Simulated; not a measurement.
**Single-point calculation, with input and output: LuRh₃B₂**

- system: LuRh₃B₂ (6 atoms in the cell)
- method: DFT PBEsol, scalar-relativistic, plane waves, PAW, no spin polarisation

The structure derives from a Materials Project entry. Figures and captions count atoms from 1; the log counts them from 0 in places.

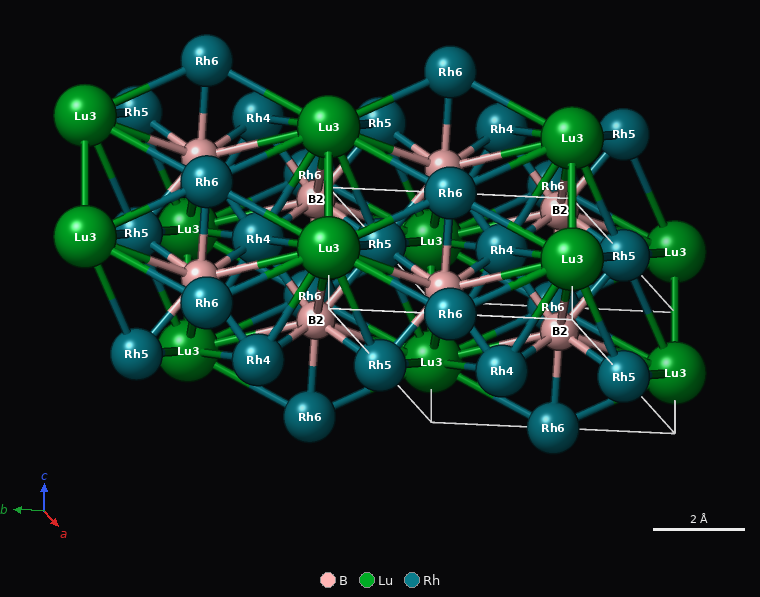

Fig. 1: The structure (ball-and-stick view of the cell of the calculation, repeated 1 × 2 × 2, seen at an oblique angle; atoms are numbered from 1 in the order of the input). An atom can appear more than once, as a periodic image.

## Input file
```yaml
crystal:
  lattice:
    - [5.42176733, 0.0, 0.0]
    - [-2.71088367, 4.69538824, 0.0]
    - [0.0, 0.0, 3.12916554]
  atoms:
    - { symbol: B, position: [0.3333333333, 0.6666666667, 0.5] }
    - { symbol: B, position: [0.6666666667, 0.3333333333, 0.5] }
    - { symbol: Lu, position: [0.0, 0.0, 0.5] }
    - { symbol: Rh, position: [0.5, 0.5, 0.0] }
    - { symbol: Rh, position: [0.5, 0.0, 0.0] }
    - { symbol: Rh, position: [0.0, 0.5, 0.0] }
basis:
  ecutwfc: 420
kpoints:
  mp_grid: { grid: [6, 6, 6] }
hamiltonian:
  xc: pbesol
scf:
  occupations: { method: gaussian, width: 0.1 }
output:
  forces: true
  stress: true
  eigenvalues: true
```

Run on 8 threads of Arm Neoverse V1, 24 GiB of memory available, shared host.

Launched with:
```bash
dft run input.yaml --threads 8 --pin off --max-ram 14336MiB --backend cpu --events-out ev --progress --plain --runs-dir out
```

## Output
```
Engine: dft, aarch64-unknown-linux-gnu
Pseudopotentials: kind: paw
Pseudopotential: B, paw, valence charge 3, recommended cutoff 420 eV (normal), B.paw
Pseudopotential: Lu, paw, valence charge 25, recommended cutoff 420 eV (normal), Lu.paw
Pseudopotential: Rh, paw, valence charge 17, recommended cutoff 420 eV (normal), Rh.paw
Functional definition: PBEsol
  exchange = pbesol_x
  correlation = pbesol_c
Crystal: 6 atoms, lattice volume = 79.660 Å³
Basis set: ecut = 420 eV, 1565 PW (Γ), exchange–correlation on 80×80×48 points (8 copies of the dense FFT grid, shifted against one another)
Bands: 50, of which v1, the nominal top of the filled ones, is band 41 counted from 1 (40 counted from 0)
Symmetry: 24 space group operations
Space group: P6/mmm (ITA 191), of the structure as read, at distance tolerance 4.3e-5 Å
k-points: 28 of 216
Non-local potential: B, projectors of the file, l = 0: 2, l = 1: 2, l = 2: 1
Non-local potential: Lu, projectors of the file, l = 0: 3, l = 1: 2, l = 2: 2, l = 3: 3
Non-local potential: Rh, projectors of the file, l = 0: 3, l = 1: 2, l = 2: 2, l = 3: 1
PAW form: soft (Blöchl's): semilocal exchange-correlation on the pseudo side does not see the compensation charge
PAW frozen core: B, regenerated for the run's functional, and the local potential with it (the file was generated under x = pbe(κ = 0.804, μ = 0.2195149727645171), c = pbe(β = 0.06672455060314922))
PAW frozen core: Lu, regenerated for the run's functional, and the local potential with it (the file was generated under x = pbe(κ = 0.804, μ = 0.2195149727645171), c = pbe(β = 0.06672455060314922))
PAW frozen core: Rh, regenerated for the run's functional, and the local potential with it (the file was generated under x = pbe(κ = 0.804, μ = 0.2195149727645171), c = pbe(β = 0.06672455060314922))
PAW one-centre angular grid: B, 110 points (default); XC on 64 Gauss nodes
PAW one-centre angular grid: Lu, 590 points (default); XC on 64 Gauss nodes
PAW one-centre angular grid: Rh, 590 points (default); XC on 64 Gauss nodes
Initial density: superposition of atomic densities (neutral atoms: chi_scale 0, normalization atom), corrected by the library's trained network
Initial wavefunctions: pseudopotential atomic-orbital guess
Functional: x = pbesol(κ = 0.804, μ = 0.12345679012345678), c = pbesol(β = 0.046)
SCF iter   1: F=—  HF=-33937.365296 eV  |F-HF|=—  |Δ(HF+E_count)|=         —  Δρ=1.02e-2  dr2=4.16e-2  ethr=1.77e-3  ⟨swp⟩=6.0  Hψ=5866  notcnv=0  defer=3
preconditioner: auto → Kerker (q_TF=auto, 2.741 Å⁻¹)  [metal: Δε(μ)=0.093 eV  Ē_g=9.745 eV  σ=0.100 eV  W_gap=0.49  n_scr=32 (ndim 8)  ℏωp=31.1 eV  f_vac=0.000  D(μ)=1.85/eV (n_scr^D=8)]
SCF iter   2: F=—  HF=-33937.352663 eV  |F-HF|=—  |Δ(HF+E_count)|=   1.26e-2  Δρ=5.20e-3  dr2=1.26e-2  ethr=5.07e-5  ⟨swp⟩=2.0  Hψ=2771  notcnv=0  defer=6
SCF iter   3: F=—  HF=-33937.350115 eV  |F-HF|=—  |Δ(HF+E_count)|=   2.55e-3  Δρ=1.21e-3  dr2=7.30e-4  ethr=1.53e-5  ⟨swp⟩=2.0  Hψ=2078  notcnv=0  defer=6
SCF iter   4: F=—  HF=-33937.349406 eV  |F-HF|=—  |Δ(HF+E_count)|=   7.10e-4  Δρ=7.77e-4  dr2=4.21e-4  ethr=8.90e-7  ⟨swp⟩=3.0  Hψ=2816  notcnv=0  defer=6
SCF iter   5: F=—  HF=-33937.349269 eV  |F-HF|=—  |Δ(HF+E_count)|=   1.37e-4  Δρ=2.39e-4  dr2=9.31e-5  ethr=5.13e-7  ⟨swp⟩=2.7  Hψ=2813  notcnv=0  defer=14
SCF iter   6: F=—  HF=-33937.349244 eV  |F-HF|=—  |Δ(HF+E_count)|=   2.51e-5  Δρ=9.26e-5  dr2=1.15e-5  ethr=1.14e-7  ⟨swp⟩=2.0  Hψ=2229  notcnv=0  defer=14
SCF iter   7: F=—  HF=-33937.349241 eV  |F-HF|=—  |Δ(HF+E_count)|=   3.13e-6  Δρ=3.08e-5  dr2=1.02e-6  ethr=1.41e-8  ⟨swp⟩=2.0  Hψ=2416  notcnv=0  defer=14
SCF iter   8: F=-33937.349240 eV  HF=-33937.349240 eV  |F-HF|=4.60e-9  |Δ(HF+E_count)|=   2.79e-7  Δρ=5.87e-6  dr2=2.37e-8  ethr=1.22e-10  ⟨swp⟩=11.5  Hψ=10093  notcnv=0
SCF 1 converged in 8 iterations: F = -33937.349240 eV  dr2 = 2.37e-8
  greatest PAW one-centre occupation: 1.000 electrons in one spin orbital (limit 2), on the Rh atom at site 5 (counted from 0), in its partial waves of l = 0
```

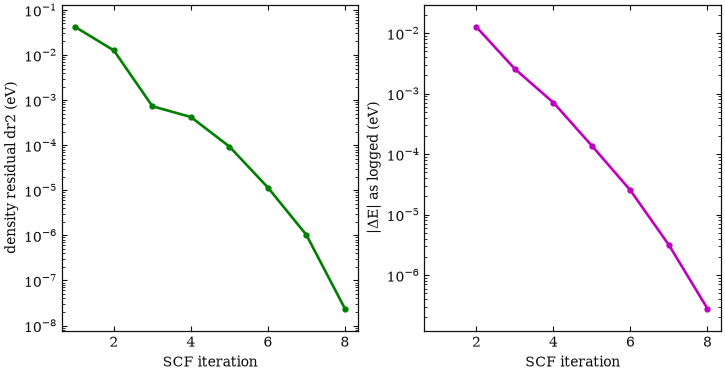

Fig. 2: Convergence of the self-consistent field: density residual dr2 and size of the energy change against the SCF iteration. The residual falls at every step.

```
SCF converged after 8 iterations
Free energy (F): -33937.349240 eV
Harris-Foulkes:  -33937.349240 eV  (|F-HF|=4.60e-9)
Internal energy: -33937.339242 eV  (E = F + TS)
E sigma→0 (E₀):  -33937.344241 eV
Entropy (-TS):   -0.009998 eV (-1.666 meV/atom)
Fermi energy:    18.356198 eV
--- Per-component energies (eV) ---
  E_band       = -274.508528
  E_kinetic    = 2232.372690
  E_local      = -11686.584602  (includes V_loc(G=0)·N_el)
  E_nonlocal   = 1672.714643
  E_hartree    = 4573.241771
  E_xc         = -943.131158
  E_vxc        = -1168.816612  (∫ρ·V_xc dr)
  E_paw        = -17977.545369  (= ΣΔE_a)
  E_vpaw       = -470.676734  (= ΣTr[D̂ρ^β])
  E_aug_tail   = 0.002508  (compensation charges beyond the density's cutoff)
  E_ewald      = -11810.459914
  E_core_change = 2.050189  (= ΣΔE_core)
  E_smearing   = -0.009998  (= −TS)
  E_closure    = -0.000000  (closes the sum)
  Σ components = -33937.349240   (vs F -33937.349240, Δ=0.00e0)
--- Forces (eV/Å), atoms counted from 1 ---
  atom   1  B     -0.00000000     0.00000000     0.00000000
  atom   2  B      0.00000000    -0.00000000     0.00000000
  atom   3  Lu     0.00000000     0.00000000     0.00000000
  atom   4  Rh     0.00000000     0.00000000     0.00000000
  atom   5  Rh    -0.00000000     0.00000000     0.00000000
  atom   6  Rh     0.00000000     0.00000000     0.00000000
  max |Σ_I F_I| component: 4.63e-17 eV/Å
--- Stress (GPa, compression-positive) ---
      -11.017189       0.000000       0.000000
        0.000000     -11.017189       0.000000
        0.000000       0.000000      -7.651233
  P = ⅓ Tr σ = -9.8952 GPa (-98.952 kbar)
--- Band table (eV; the first three rows and the last of 28) ---
  k-point 0: bands = ["-60.1875", "-60.1341", "-60.1341", "-37.7173", "-28.5801", "-28.2011", "-28.2011", "-28.1017", "-28.0406", "-28.0406", "-27.8974", "-27.8974", "-27.7835", "-8.3628", "-8.3628", "-8.1858", "7.7980", "12.2326", "12.2326", "12.3718", "12.6484", "12.6574", "13.4321", "13.4712", "13.4712", "13.5415", "13.5695", "13.5695", "13.5857", "13.6479", "14.3322", "14.3322", "15.7107", "15.7107", "16.8276", "16.8276", "17.2943", "17.2943", "17.2952", "17.2952", "17.5676", "19.0510", "19.3305", "19.5732", "20.6969", "20.6969", "24.0325", "24.0325", "24.2902", "24.2902"]
  k-point 1: bands = ["-60.1862", "-60.1328", "-60.1328", "-37.7082", "-28.5775", "-28.1986", "-28.1986", "-28.1246", "-28.0618", "-28.0618", "-27.8955", "-27.8955", "-27.7820", "-8.3593", "-8.3456", "-8.3456", "8.2425", "11.0025", "12.7070", "12.7070", "12.7248", "13.4849", "13.4849", "13.5088", "13.5617", "13.5617", "13.5814", "13.5842", "13.6430", "14.3017", "14.5558", "14.5558", "14.6709", "14.6709", "16.9250", "16.9250", "16.9455", "16.9455", "17.3647", "18.2911", "18.2911", "18.8744", "19.0594", "20.3911", "20.4059", "20.4059", "22.7720", "22.7720", "24.0518", "24.6749"]
  k-point 2: bands = ["-60.1836", "-60.1302", "-60.1302", "-37.6900", "-28.5722", "-28.1936", "-28.1936", "-28.1700", "-28.1041", "-28.1041", "-27.8919", "-27.8919", "-27.7790", "-8.6914", "-8.3109", "-8.3109", "9.4273", "9.9862", "12.2760", "13.4165", "13.4165", "13.4463", "13.4463", "13.4517", "13.5720", "13.6058", "13.6756", "13.6756", "13.8674", "13.8674", "14.2932", "15.3170", "15.3170", "15.7811", "16.4873", "16.4873", "16.9936", "17.1293", "17.1293", "18.1068", "18.3418", "18.3418", "19.0762", "19.3906", "19.3906", "22.4060", "23.4863", "23.7047", "23.7047", "24.1755"]
  k-point 27: bands = ["-60.1557", "-60.1557", "-60.1290", "-37.6808", "-28.3585", "-28.3585", "-28.1593", "-28.1593", "-28.1274", "-28.1251", "-27.9563", "-27.8591", "-27.8591", "-8.8433", "-8.2899", "-8.2899", "10.3995", "10.3995", "12.6561", "12.6561", "13.0401", "13.4424", "13.5270", "13.5270", "13.5374", "13.5374", "13.5576", "13.5823", "14.4260", "14.4260", "14.5317", "14.7406", "14.7406", "14.8191", "16.5878", "16.8297", "16.8297", "17.0288", "17.0288", "17.8566", "17.9830", "17.9830", "18.7375", "19.8425", "22.1525", "22.1525", "22.8071", "22.8071", "24.0381", "24.5681"]
```

## Results in brief

| quantity | value |
| --- | --- |
| outcome | converged |
| space group (tolerance 0.01 Å) | P6/mmm (191) |
| electrons treated | 82 |
| free energy | −33937.3492 eV |
| Fermi energy | 18.356 eV |
| gap on the k-point mesh | none (metallic) |
| pressure | −9.90 GPa |
| largest force (length of the vector) | under 0.001 eV/Å |
| wall time | 1.6 s (CPU time 10 s) |
| peak memory | 0.55 GiB |

## Notes

The cell is under a tension of 9.9 GPa at this level, so it is not at its equilibrium volume.
